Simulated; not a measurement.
# How the atoms sit in NaIn

NaIn (space group Fd3̄m, No. 227); a = 7.164 Å. The picture shows the structure after relaxing cell and atoms with LDA.

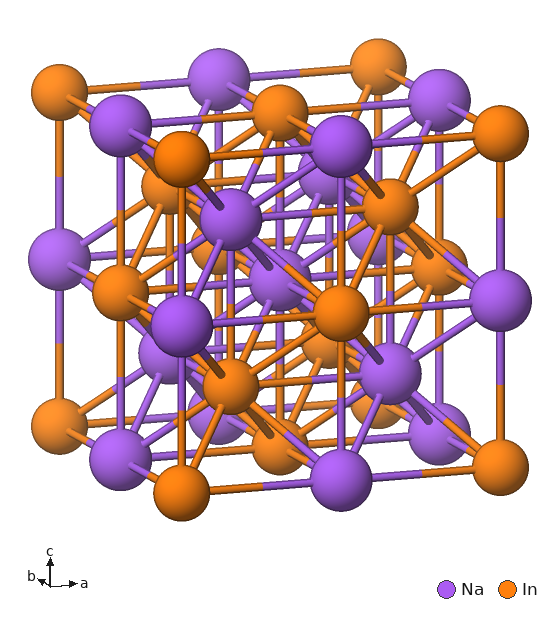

Each Na has four Na and four In neighbours, 3.10 Å away, at the corners of a regular cube. Each In has ten Na and four In neighbours, eight at 3.10 Å and six at 3.58 Å.

With 8 formula units in a cell of 367.6 Å³ the density is 4.98 g/cm³. Whether NaIn takes this structure at room conditions isn't tested here.

Cost of the run (cell relaxation, LDA, NaIn, 4 atoms, k-mesh 9×9×9, cutoff 420 eV): 18 s of wall time on 1 thread of Intel Xeon Platinum 8175M at 2.50GHz (Skylake/Cascade Lake), shared host.
